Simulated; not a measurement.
## Run report: Ti, single-point calculation

Ti (1 atom in the cell), computed with DFT, PBE, PAW with the program's default frozen-core files, scalar-relativistic, spin-polarised.

The structure derives from an entry of the Crystallography Open Database. It belongs to a series of runs on one base structure; here: total moment held at 0.5 μB, PAW files. Figures and captions count atoms from 1; the log counts them from 0 in places.

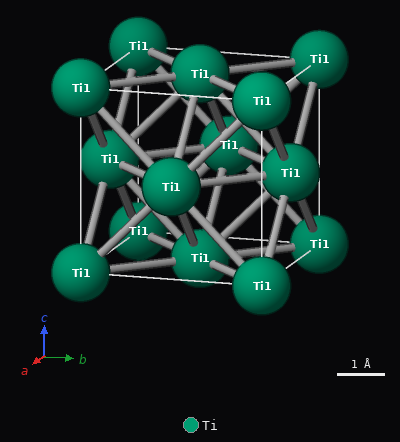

Fig. 1: The input geometry (ball-and-stick view of the cell 4 times as large as that of the calculation, set on its symmetry axes, seen slightly off an axis; atoms are numbered from 1 in the order of the input). Near neighbours in the crystal (not all of them lie inside the picture): Ti has 12 Ti at 2.87 Å.

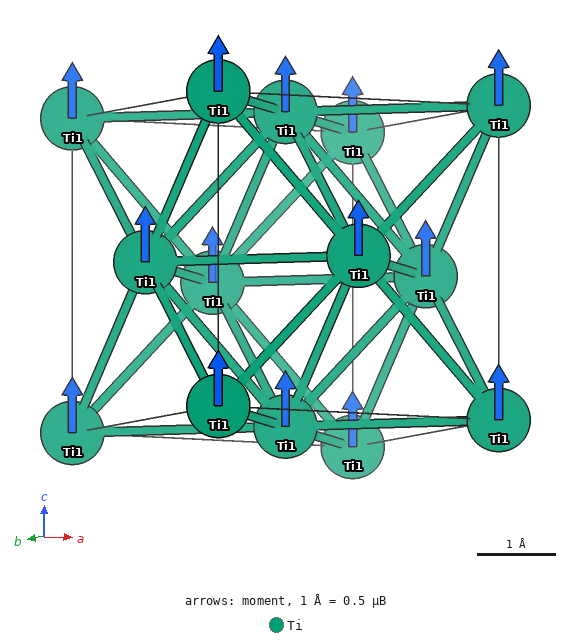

Fig. 2: Magnetic moments of the sites as blue arrows (ball-and-stick view of the cell 4 times as large as that of the calculation, set on its symmetry axes, seen at an oblique angle; atoms are numbered from 1 in the order of the input); small moments hardly show. The run is collinear, so the axis drawn is arbitrary. Site moments: Ti1 (0.37 μB). They are counted near the atoms and needn't add up to the moment of the cell.

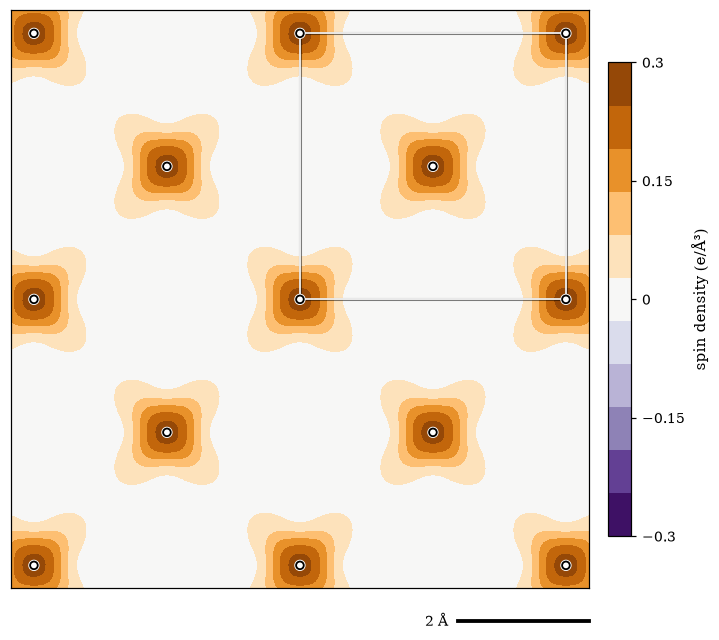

Fig. 3: Spin density on the (001) plane of the conventional cell. Circles mark the nuclei in the plane (Ti). The section cuts through Ti sites. The cell of the calculation (1 atoms) carries 0.5 μB net. The fields are those of the smooth PAW valence density.

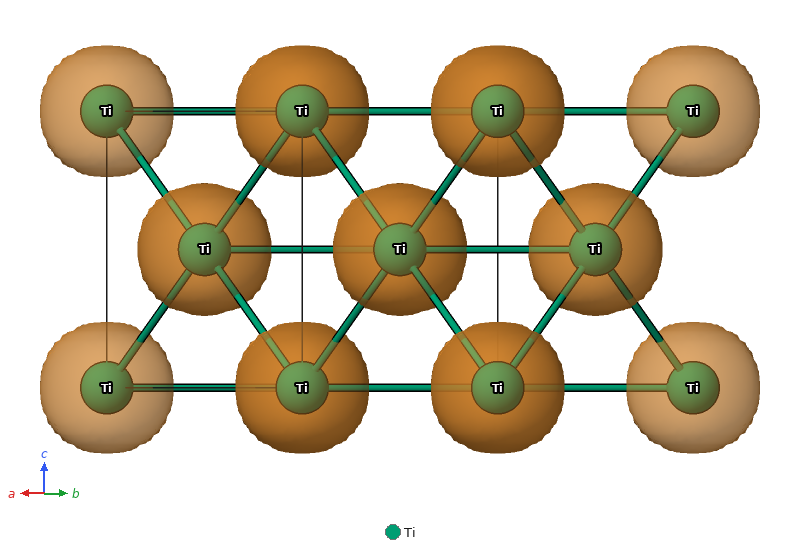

Fig. 4: Isosurface of the valence charge density (pseudo) at 0.4 e/Å³ (orange), seen along [110]. Sticks mark near contacts. The outline is the cell set on symmetry axes. At this value the density breaks into separate islands; it holds about 75 % of the electrons treated as valence (semicore included). It is pinched off along the Ti–Ti (2.87 Å) contacts. On the grid the lowest density along these lines, outside the cores, is 0.2 e/Å³ (Ti–Ti, 2.87 Å).

The input that produced these results follows, with the program's output.

**Input file**
```yaml
crystal:
  lattice:
    - [0.0, 2.03, 2.03]
    - [2.03, 0.0, 2.03]
    - [2.03, 2.03, 0.0]
  atoms:
    - { symbol: Ti, position: [0.0, 0.0, 0.0], spin: 0.5 }
magnetization:
  spin_polarized: true
  initial_magnetization: 0.5
  spin_locking: { lock_magnetization: hard }
kpoints:
  mp_grid: { grid: [14, 14, 14] }
scf:
  occupations: { method: fermi_dirac, width: 0.03 }
  lower_state_search: "off"
hamiltonian:
  xc: pbe
  pseudopotentials: { kind: paw }
output:
  forces: true
  stress: true
  eigenvalues: true
  write_density: true
  write_potential: true
  elf: true
  volumetric_format: npy
```

Command:
```bash
dft run input.yaml --threads 1 --pin off --max-ram 3072MiB --backend cpu --events-out ev --progress --plain --runs-dir out
```

**The program's output**
```
Warning: output.stress: scf.convergence.dr2_threshold = 1e-7 eV (the SCF's general default) is looser than the 1e-10 eV advised for a printed stress (1e-10 eV for each atom of the cell: 1). What an SCF threshold leaves in a stress goes as its square root, and in the free energy as the threshold itself, and one threshold admits the most on a small cell: of the crystals measured, under no hybrid functional and no lock of the moments, on runs that ended without the residual-converged pass, on stresses that held no estimate of that error, the worst erred by over 100 MPa in a component at 1e-7 eV an atom and by under 5 at 1e-10. Set scf.convergence.dr2_threshold to 1e-10 eV or tighter. The threshold is an SCF's pass mark: one that does not reach it within its budget of iterations ends unconverged, or closes short of it on a stop that the run arms, and scf.convergence.dr2_threshold's page says what that costs each kind of run
Engine: dft, aarch64-unknown-linux-gnu
Pseudopotentials: kind: paw
Pseudopotential: Ti, paw, valence charge 12, recommended cutoff 420 eV (normal), Ti.paw
Functional definition: PBE
  parameter kappa = 0.804
  parameter beta = 0.06672455060314922
  exchange = pbe_x(kappa = kappa, mu = beta*pi^2/3)
  correlation = pbe_c(beta = beta)
Crystal: 1 atoms, lattice volume = 16.731 Å³
Basis set: ecut = 420 eV, 331 PW (Γ), exchange–correlation on 40×40×40 points (8 copies of the dense FFT grid, shifted against one another)
Bands: 11, of which v1, the nominal top of the filled ones, is band 6 counted from 1 (5 counted from 0)
Symmetry: 48 space group operations
Space group: Fm-3m (ITA 225), of the structure as read, at distance tolerance 2.6e-5 Å
Magnetic group: BNS 225.116 (UNI 1618), of the structure as read, at distance tolerance 2.6e-5 Å
k-points: 104 of 2744
Non-local potential: Ti, projectors of the file, l = 0: 3, l = 1: 2, l = 2: 3, l = 3: 1
PAW form: soft (Blöchl's): semilocal exchange-correlation on the pseudo side does not see the compensation charge
PAW one-centre angular grid: Ti, 590 points (default); XC on 64 Gauss nodes
Initial density: superposition of atomic densities (chi_scale 0.1, normalization cell)
Starting moments: Σ|m| = 0.5 μB on 1 of 1 site
Initial wavefunctions: pseudopotential atomic-orbital guess
Functional: x = pbe(κ = 0.804, μ = 0.2195149727645171), c = pbe(β = 0.06672455060314922)
SCF iter   1: F=—  HF=-2499.710820 eV  |F-HF|=—  |Δ(HF+E_count)|=         —  Δρ=4.08e-2 (↑4.08e-2 ↓1.36e-2)  dr2=4.82e-1  dr2_m=3.48e-2  M=0.500 μB ∫|m|=0.500 μB  β_m=0.30  ethr=3.10e-3  ⟨swp⟩=4.5  Hψ=10932  notcnv=0
preconditioner: auto → none  [metal: Δε(μ)=0.007 eV  Ē_g=6.307 eV  σ=0.030 eV  W_gap=0.06  n_scr=0 (ndim 8)  ℏωp=18.2 eV  f_vac=0.000  D(μ)=1.66/eV (n_scr^D=14)]
SCF iter   2: F=—  HF=-2499.573673 eV  |F-HF|=—  |Δ(HF+E_count)|=   1.37e-1  Δρ=1.77e-2 (↑1.77e-2 ↓7.79e-3)  dr2=4.92e-2  dr2_m=1.58e-2  M=0.500 μB ∫|m|=0.500 μB  β_m=0.37  ethr=3.10e-3  ⟨swp⟩=2.0  Hψ=4873  notcnv=0  defer=99
SCF iter   3: F=—  HF=-2499.570238 eV  |F-HF|=—  |Δ(HF+E_count)|=   3.43e-3  Δρ=7.09e-3 (↑6.20e-3 ↓7.09e-3)  dr2=3.15e-3  dr2_m=4.70e-3  M=0.500 μB ∫|m|=0.500 μB  β_m=0.67  ethr=4.10e-4  ⟨swp⟩=2.6  Hψ=3833  notcnv=0  defer=100
SCF iter   4: F=—  HF=-2499.574249 eV  |F-HF|=—  |Δ(HF+E_count)|=   4.01e-3  Δρ=1.11e-3 (↑1.11e-3 ↓3.51e-4)  dr2=1.86e-4  dr2_m=5.07e-5  M=0.500 μB ∫|m|=0.500 μB  β_m=0.77  ethr=2.63e-5  ⟨swp⟩=2.6  Hψ=4338  notcnv=0  defer=100
SCF iter   5: F=—  HF=-2499.574229 eV  |F-HF|=—  |Δ(HF+E_count)|=   1.97e-5  Δρ=2.48e-4 (↑5.86e-5 ↓2.48e-4)  dr2=1.36e-5  dr2_m=1.97e-6  M=0.500 μB ∫|m|=0.500 μB  β_m=0.87  ethr=1.55e-6  ⟨swp⟩=2.2  Hψ=4149  notcnv=0  defer=100
SCF iter   6: F=—  HF=-2499.574230 eV  |F-HF|=—  |Δ(HF+E_count)|=   1.27e-6  Δρ=2.41e-5 (↑2.41e-5 ↓2.22e-5)  dr2=2.59e-8  dr2_m=7.13e-8  M=0.500 μB ∫|m|=0.500 μB  β_m=0.94  ethr=8.33e-10  ⟨swp⟩=7.1  Hψ=13384  notcnv=0
iter 7 did not close the SCF: its close was put off for a magnetic moment that had not settled (scf_convergence_deferred on its scf_iter line)
SCF iter   7: F=-2499.574230 eV  HF=-2499.574230 eV  |F-HF|=3.93e-9  |Δ(HF+E_count)|=   2.06e-7  Δρ=3.29e-6 (↑3.29e-6 ↓3.16e-6)  dr2=2.78e-10  dr2_m=1.45e-9  M=0.500 μB ∫|m|=0.500 μB  β_m=0.97  ethr=2.16e-10  ⟨swp⟩=4.7  Hψ=10869  notcnv=0
SCF iter   8: F=-2499.574230 eV  HF=-2499.574230 eV  |F-HF|=1.23e-11  |Δ(HF+E_count)|=   5.63e-9  Δρ=4.82e-7 (↑4.72e-7 ↓4.82e-7)  dr2=6.99e-11  dr2_m=1.87e-11  M=0.500 μB ∫|m|=0.500 μB  ethr=2.32e-12  ⟨swp⟩=3.7  Hψ=9112  notcnv=0
SCF 1 converged in 8 iterations: F = -2499.574230 eV  dr2 = 6.99e-11
  greatest PAW one-centre occupation: 0.999 electrons in one spin orbital (limit 2), on the Ti atom at site 0 (counted from 0), in its partial waves of l = 0
SCF converged after 8 iterations
Stability checked in part: among states of this total moment the steps that led to this state did not find it unstable. No probe was made; neither looks for a lower state of another moment (fixed_total_moment; see scf.lower_state_search)
Magnetization: 0.5000 μB (6.2500 up, 5.7500 down)
Absolute magnetization: 0.5000 μB (∫|ρ↑−ρ↓|, with the PAW one-centre terms)
Spin contamination: 0.0004 ħ² per cell (⟨S²⟩ above its minimum at these occupations)
Per-site moments (μB) at R_I (Å): [(0.36700960473036454, 1.1842270817921703)]
Free energy (F): -2499.574230 eV
Harris-Foulkes:  -2499.574230 eV  (|F-HF|=1.23e-11)
Internal energy: -2499.568872 eV  (E = F + TS)
E sigma→0 (E₀):  -2499.571551 eV
Entropy (-TS):   -0.005358 eV (-5.358 meV/atom)
Fermi energy:    13.892417 (↑ 14.007820, ↓ 13.777014) eV
--- Per-component energies (eV) ---
  E_band       = -149.309107
  E_kinetic    = 273.643972
  E_local      = -792.569931  (includes V_loc(G=0)·N_el)
  E_nonlocal   = 8.305415
  E_hartree    = 327.501165
  E_xc         = -97.807671
  E_vxc        = -122.402469  (∫ρ·V_xc dr)
  E_paw        = -1047.837010  (= ΣΔE_a)
  E_vpaw       = -171.288225  (= ΣTr[D̂ρ^β])
  E_aug_tail   = 0.000105  (compensation charges beyond the density's cutoff)
  E_ewald      = -1170.804918
  E_smearing   = -0.005358  (= −TS)
  E_closure    = 0.000000  (closes the sum)
  Σ components = -2499.574230   (vs F -2499.574230, Δ=0.00e0)
--- Forces (eV/Å), atoms counted from 1 ---
  atom   1  Ti    -0.00000000     0.00000000    -0.00000000
  max |Σ_I F_I| component: 4.52e-32 eV/Å
--- Stress (GPa, compression-positive) ---
        5.085536      -0.000000       0.000000
       -0.000000       5.085536      -0.000000
        0.000000       0.000000       5.085536
  P = ⅓ Tr σ = 5.0855 GPa (50.855 kbar)
--- Band table (eV; the first three rows and the last of 208) ---
  k-point 0 ↑: bands = ["-42.8617", "-18.6921", "-18.6921", "-18.6921", "7.5248", "14.5895", "14.5895", "14.5895", "16.3943", "16.3943", "29.0509"]
  k-point 1 ↑: bands = ["-42.8547", "-18.7313", "-18.6969", "-18.6969", "7.6954", "14.4810", "14.6520", "14.6520", "16.3534", "16.3534", "29.2007"]
  k-point 2 ↑: bands = ["-42.8349", "-18.8404", "-18.7105", "-18.7105", "8.1862", "14.2044", "14.7977", "14.7977", "16.2824", "16.2824", "29.3210"]
  k-point 103 ↓: bands = ["-42.3751", "-18.9334", "-18.8357", "-18.6735", "12.3081", "13.3250", "14.1130", "16.3136", "18.1127", "22.0591", "23.5063"]
```

**File rho_z.tsv**
```
# z_ang	rho[e/angstrom^3]	rho_spin[e/angstrom^3]
# format = dft-planar-average/11
# lattice	0.000000000	2.030000000	2.030000000
# lattice	2.030000000	0.000000000	2.030000000
# lattice	2.030000000	2.030000000	0.000000000
# sites	1
# site	22	0.000000000	0.000000000	0.000000000
0.000000	1.578308e0	5.342242e-2
0.143543	1.515905e0	5.072132e-2
0.287085	1.336981e0	4.399919e-2
0.430628	1.073071e0	3.618739e-2
0.574171	7.824799e-1	2.959161e-2
0.717713	5.305133e-1	2.487980e-2
0.861256	3.575268e-1	2.167652e-2
1.004799	2.633679e-1	1.962554e-2
1.148341	2.209453e-1	1.852241e-2
1.291884	2.033320e-1	1.801048e-2
1.435427	1.982029e-1	1.784719e-2
1.578969	2.033320e-1	1.801048e-2
1.722512	2.209453e-1	1.852241e-2
1.866055	2.633679e-1	1.962554e-2
2.009597	3.575268e-1	2.167652e-2
2.153140	5.305133e-1	2.487980e-2
2.296683	7.824799e-1	2.959161e-2
2.440226	1.073071e0	3.618739e-2
2.583768	1.336981e0	4.399919e-2
2.727311	1.515905e0	5.072132e-2
```

**Summary**

- outcome: converged
- space group (tolerance 0.01 Å): Fm-3m (225)
- electrons treated: 12
- free energy: −2499.5742 eV
- Fermi energy: 13.892 eV
- net moment of the cell: 0.50 μB
- integrated absolute moment: 0.50 μB
- pressure: 5.09 GPa
- largest force (length of the vector): under 0.001 eV/Å
- hardware: 1 thread of Arm Neoverse V2, 24 GiB of memory available, shared host
- wall time: 3 s
- peak memory: 0.28 GiB

**Remarks**

The program warns: the SCF threshold is looser than advised for the printed stress. The cell is under a pressure of 5.1 GPa at this level, so it is not at its equilibrium volume.
